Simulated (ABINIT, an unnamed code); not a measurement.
# Quasiparticle gap of BN (P6_3/mmc) in ABINIT, part 3 of 3

How does a plane-wave GW calculation on BN (P6_3/mmc) run from the first input to the gap?

ABINIT 10.8.3; PBE and many-body steps on it, plane waves. Known limits of the many-body steps: not at the basis limit; coarse k mesh.

So far. Step 4 (Empty states on the mesh, 6×6×4 mesh, 86 bands): On this mesh the gap is 4.314 eV. Step 5 (Screening, 6×6×4 mesh, 78 bands, screening to 149.7 eV): Local fields lower ε∞ by 7 %. On a Γ-centred mesh this coarse the value itself is usually too large, while a short band sum pulls it down.

### 6. Self-energy, 6×6×4 mesh, 78 bands, screening to 149.7 eV

The self-energy is evaluated for the states that the input lists, and the levels follow from it, in one-shot runs by the linearised quasiparticle equation.

This step: G0W0 on PBE, plane waves, norm-conserving pseudopotentials.

Contents of run.abi:

```
acell 3*1.0 Angstrom
rprim 
  2.503989999987 0.000000000003 0.000000000000
  -1.251994999996 2.168518950810 0.000000000000
  0.000000000000 0.000000000000 6.661200000000
ntypat 2
znucl 5 7
natom 4
typat 1 1 2 2
xred 
  0.333333333333 0.666666666667 0.250000000000
  0.666666666667 0.333333333333 0.750000000000
  0.333333333333 0.666666666667 0.750000000000
  0.666666666667 0.333333333333 0.250000000000
pp_dirpath "pseudos"
pseudos "B.upf, N.upf"
ecut 36
ngkpt 6 6 4
nshiftk 1
shiftk 0 0 0
kptopt 1
chksymbreak 0
istwfk *1
occopt 1
irdwfk 1
optdriver 4
nband 78
gwcalctyp 0
ecutsigx 36
symsigma 1
nkptgw 3
kptgw 
  0.3333333333 0.3333333333 0.5000000000
  0.5000000000 0.0000000000 0.0000000000
  0.0000000000 0.0000000000 0.0000000000
bdgw 
  7 10
  7 10
  7 10
ecuteps 5.5
irdscr 1
ppmodel 1
indata_prefix "in"
outdata_prefix "out"
tmpdata_prefix "tmp"
```

Launch:

```sh
OMP_NUM_THREADS=1 mpirun -n 8 abinit run.abi > log
```

Numbers of over 12 decimals in the logs are rounded to 6 here.

What it wrote:

```text
.Version 10.8.3 of ABINIT. v10.8.2 released Aug 2026.

 Symmetries : space group P6_3/m m c (#194); Bravais hP (primitive hexag.)
[... echo of the input left out ...]
== DATASET  1 ==================================================================
-   mpi_nproc: 8, omp_nthreads: 1 (-1 if OMP is not activated)

--- !DatasetInfo
iteration_state: {dtset: 1, }
dimensions: {natom: 4, nkpt: 21, mband: 78, nsppol: 1, nspinor: 1, nspden: 1, mpw: 2542, }
cutoff_energies: {ecut:  36.0, pawecutdg:  -1.0, }
electrons: {nelect:   1.60000000E+01, charge:   0.00000000E+00, occopt:   1.00000000E+00, tsmear:   1.00000000E-02, }

 SIGMA: Calculation of the GW corrections

 Based on a program developped by R.W. Godby, V. Olevano, G. Onida, and L. Reining.
 Incorporated in ABINIT by V. Olevano, G.-M. Rignanese, and M. Torrent.
.Using double precision arithmetic ; gwpc =  8

[... cell and pseudopotentials left out ...]
--------------------------------------------------------------------------------

 ==== K-mesh for the wavefunctions ====
 Number of points in the irreducible wedge :    21
[... list of points left out ...]
 Together with 24 symmetry operations and time-reversal symmetry
 yields   144 points in the full Brillouin Zone.

 ==== Q-mesh for screening function ====
 Number of points in the irreducible wedge :    21
[... list of points left out ...]
 Together with 24 symmetry operations and time-reversal symmetry
 yields   144 points in the full Brillouin Zone.

 vcoul_init : cutoff-mode = AUXILIARY_FUNCTION
 q-points for optical limit:   1
     1)      0.000010    0.000020    0.000030
 setmesh: FFT mesh size selected  =    24x   24x   72
          total number of points  =        41472

 Number of electrons calculated from density =   16.0000; Expected =   16.0000
 average of density, n =  0.065550
 r_s =    1.5386
 omega_plasma =   24.6969 [eV]

 === KS Band Gaps ===
  >>>> For spin  1
   Minimum direct gap =   4.6696 [eV], located at k-point      :   0.3333  0.3333  0.5000
   Fundamental gap    =   4.3142 [eV], Top of valence bands at :   0.3333  0.3333  0.5000
                                       Bottom of conduction at :   0.5000  0.0000  0.0000
 SIGMA fundamental parameters:
 PLASMON POLE MODEL  1
 number of plane-waves for SigmaX                 2481
 number of plane-waves for SigmaC and W            151
 number of plane-waves for wavefunctions          2481
 number of bands                                    78
 number of independent spin polarizations            1
 number of spinorial components                      1
 number of k-points in IBZ                          21
 number of q-points in IBZ                          21
 number of symmetry operations                      24
 number of k-points in BZ                          144
 number of q-points in BZ                          144
 number of frequencies for dSigma/dE                 9
 frequency step for dSigma/dE [eV]                0.25
 number of omega for Sigma on real axis              0
 max omega for Sigma on real axis  [eV]           0.00
 zcut for avoiding poles [eV]                     0.10

 EPSILON^-1 parameters (SCR file):
 dimension of the eps^-1 matrix on file            151
 dimension of the eps^-1 matrix used               151
 number of plane-waves for wavefunctions          2481
 number of bands                                    78
 number of q-points in IBZ                          21
 number of frequencies                               2
 number of real frequencies                          1
 number of imag frequencies                          1

 matrix elements of self-energy operator (all in [eV])

 Perturbative Calculation

--- !SelfEnergy_ee
iteration_state: {dtset: 1, }
kpoint     : [   0.333,    0.333,    0.500, ]
spin       : 1
KS_gap     :    4.670
QP_gap     :    6.195
Delta_QP_KS:    1.526
data: !SigmaeeData |
     Band     E0 <VxcDFT>   SigX SigC(E0)      Z dSigC/dE  Sig(E)    E-E0       E
        7   2.782 -16.630 -19.896   2.589   0.807  -0.239 -17.177  -0.546   2.236
        8   2.782 -16.630 -19.896   2.589   0.807  -0.239 -17.177  -0.546   2.236
        9   7.451 -10.920  -5.627  -4.117   0.833  -0.200  -9.941   0.980   8.431
       10   7.451 -10.920  -5.627  -4.117   0.833  -0.200  -9.941   0.980   8.431

--- !SelfEnergy_ee
iteration_state: {dtset: 1, }
kpoint     : [   0.500,    0.000,    0.000, ]
spin       : 1
KS_gap     :    4.750
QP_gap     :    6.219
Delta_QP_KS:    1.468
data: !SigmaeeData |
     Band     E0 <VxcDFT>   SigX SigC(E0)      Z dSigC/dE  Sig(E)    E-E0       E
        7   1.355 -14.859 -18.586   2.683   0.807  -0.240 -15.701  -0.843   0.513
        8   2.345 -16.389 -19.872   2.714   0.805  -0.242 -17.008  -0.618   1.727
        9   7.096 -10.292  -5.356  -3.925   0.841  -0.190  -9.442   0.850   7.946
       10   8.440 -12.487  -6.975  -4.046   0.826  -0.210 -11.276   1.211   9.651

--- !SelfEnergy_ee
iteration_state: {dtset: 1, }
kpoint     : [   0.000,    0.000,    0.000, ]
spin       : 1
KS_gap     :    6.581
QP_gap     :    7.708
Delta_QP_KS:    1.127
data: !SigmaeeData |
     Band     E0 <VxcDFT>   SigX SigC(E0)      Z dSigC/dE  Sig(E)    E-E0       E
        7   1.476 -18.428 -22.714   3.367   0.814  -0.229 -19.176  -0.747   0.728
        8   1.476 -18.428 -22.714   3.367   0.814  -0.229 -19.176  -0.747   0.728
        9   8.056  -8.607  -4.485  -3.679   0.855  -0.170  -8.228   0.380   8.436
       10  13.045 -13.671  -7.109  -4.686   0.805  -0.243 -12.162   1.509  14.554

== END DATASET(S) ==============================================================
================================================================================

 -outvars: echo values of variables after computation  --------
           etotal      0.0000000000E+00
            nband          78
             nkpt          21
          spgroup         194
 [... the other variables as echoed above ...]

 Calculation completed.
```

This step gave:

| Quantity | Value |
| --- | --- |
| G0W0 gap on the points computed | 5.710 eV |
| starting gap on the mesh | 4.314 eV |
| k of the valence top | 0.3333, 0.3333, 0.5 |
| k of the conduction bottom | 0.5, 0, 0 |
| Z at the valence top | 0.807 |
| Z at the conduction bottom | 0.841 |
| least direct G0W0 gap on the computed points | 6.195 eV |

The gap on the mesh goes from 4.31 eV to 5.71 eV, a correction of +1.40 eV. The start differs from the 4.43 eV found before because the two sample other k points.

Limits: finite bands, cutoff and mesh; coarse k mesh. v1 is the top filled band, c1 the lowest empty one. The levels before and after the correction (eV, zero at the valence-band top of each column):

|  | conduction bottom | valence top |
| --- | --- | --- |
| Kohn-Sham | 4.31 | 0.00 |
| G0W0 | 5.71 | 0.00 |

|  | level | energy (eV) |
| --- | --- | --- |
| Kohn-Sham | (0.333 0.333 0.5) v2-v1 | 0.000 |
| Kohn-Sham | (0.333 0.333 0.5) c1-c2 | 4.670 |
| Kohn-Sham | (0.5 0 0) v2 | -1.427 |
| Kohn-Sham | (0.5 0 0) v1 | -0.436 |
| Kohn-Sham | (0.5 0 0) c1 | 4.314 |
| Kohn-Sham | (0.5 0 0) c2 | 5.659 |
| G0W0 | (0.333 0.333 0.5) v2-v1 | 0.000 |
| G0W0 | (0.333 0.333 0.5) c1-c2 | 6.195 |
| G0W0 | (0.5 0 0) v2 | -1.723 |
| G0W0 | (0.5 0 0) v1 | -0.509 |
| G0W0 | (0.5 0 0) c1 | 5.710 |
| G0W0 | (0.5 0 0) c2 | 7.415 |

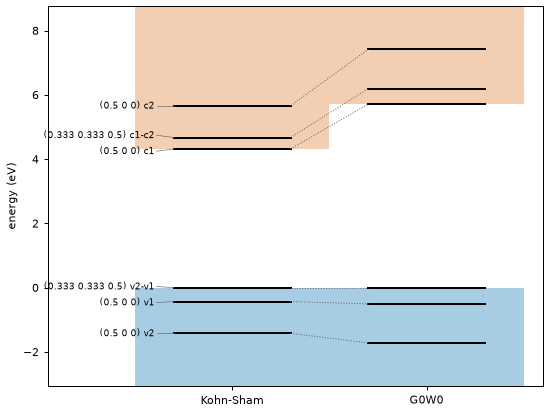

Levels before and after the correction. Shaded: valence and conduction bands.

### 8. Results

```
PBE gap                              : 4.29 eV, indirect
G0W0 gap on the mesh                 : 5.71 eV
G0W0 gap over the zone (rigid shift) : 5.69 eV
GW settings                          : 6×6×4 mesh, 78 bands, screening to 149.7 eV, Godby-Needs plasmon pole
known limits                         : not at the basis limit; coarse k mesh
```

G0W0 moves the gap on the mesh from 4.31 eV to 5.71 eV (+1.40 eV), with Z of 0.81 and 0.84 at the edges. The mesh misses the band edges by 0.02 eV in all; a rigid shift gives 5.69 eV for the zone. Local fields lower the RPA ε∞ on this mesh from 4.55 to 4.23; a Γ-centred mesh this coarse tends to raise both, most where the direct gap is narrow, while a short band sum lowers them. Only 3 of the mesh's irreducible points were corrected, so a valley elsewhere could overtake. The dearest step here is «empty states on the mesh». Against experiment, by G0W0@PBE: the direct gap of 6.19 eV lies +0.21 eV from the measured 5.98 eV (exciton, quoted 2008). An exciton line or allowed optical edge lies below the quasiparticle gap by the binding energy; a forbidden edge can push the onset above it. The calculation has static nuclei and no excitons; a measured gap holds zero-point and thermal motion, which mostly lowers it. Bands and cutoff are finite, so the gap is not at the basis limit. The miss can reach some tenths of an eV and take either sign; the mesh is an error of its own. In the G0W0 run levels were corrected at 3 k points alone, so a gap called «on the mesh» is the least over those, and an edge elsewhere would be missed. The 6×6×4 mesh is coarse for this cell, which bears on the long-range parts of exchange and screening.

[Paths, hosts, dates, memory and timing lines, banners, echoed tables and standing remarks are left out of the program output.]

[Logs are printed without paths, hosts, clocks, repeated set-up lines and the standing remarks that a program may print on its own settings, such as how far it seeks lower states.]

[Runs of the session that timed out or met a known fault of the program may be left out.]

[Hosts, paths, dates, database ids (printed as entryN), source tags and the programs' standing remarks are cut or masked in the printed files.]

[G0W0 gaps are taken among the corrected bands and points alone; a level outside them can change the order at an edge.]

[Where the unnamed code stands beside ABINIT at settings called matched, ABINIT's density can come from a denser mesh and the files from another edition; pairs whose starting gaps differed by over 0.03 eV were left out, so agreement reads better than it is.]
